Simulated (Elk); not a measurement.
Consider Ag (slab).

Input file:

```
tasks
  0
  33
  43
  53

xctype
  20

rgkmax
  8.0

gmaxvr
  14.0

lmaxapw
  9

lmaxo
  8

nrmtscf
  1.5

nempty
  8

epspot
  1e-06

epsengy
  1e-05

maxscl
  120

stype
  3

swidth
  0.001837466

tforce
  .true.

plot3d
  0 0 0
  1 0 0
  0 1 0
  0 0 1
  11 11 88

tshift
  .false.

sppath
  './'

avec
  5.53689391769 0.00000000000 0.00000000000
  -2.76844695879 4.79509079075 0.00000000000
  0.00000000000 0.00000000000 46.44946814330

atoms
  1
  'Ag.in'
  5
  0.3333333333 0.6666666666 0.3051261188   0.000 0.000 0.000
  0.6666666667 0.3333333334 0.4025630594   0.000 0.000 0.000
  0.3333333333 0.6666666666 0.5000000000   0.000 0.000 0.000
  0.6666666667 0.3333333334 0.5974369406   0.000 0.000 0.000
  0.3333333333 0.6666666666 0.6948738812   0.000 0.000 0.000

ngridk
  7 7 1
```

Command:

```sh
OMP_NUM_THREADS=8 elk
```

Level of theory: Elk, Kohn-Sham DFT of a periodic cell, PBE, APW+lo.

Q: What can the converged electron density and electron localisation function tell about the bonding?

A: Ag–Ag (2.93 Å): ρ at the midpoint is about 0.2 e/Å³; the ELF is about 0.15 at the midpoint; no shared electron pair shows on this line.

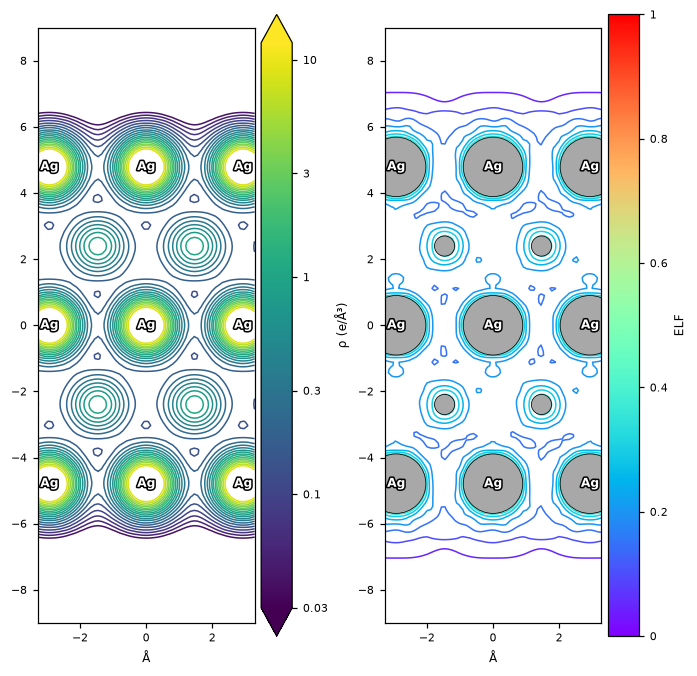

Computed electron density and electron localisation function on the (010) plane of the calculation cell, a cut from vacuum to vacuum, in this order. Grey discs cover the atomic cores in the ELF map. Atoms just off the plane (Ag, 0.8 Å away) can leave unmarked features too.

The calculation treats all electrons.

The PBE single point behind this (5 atoms in its input) took 39 s (wall time) on 8 threads of Arm Neoverse V2. The host was shared with other jobs, which can slow a run.
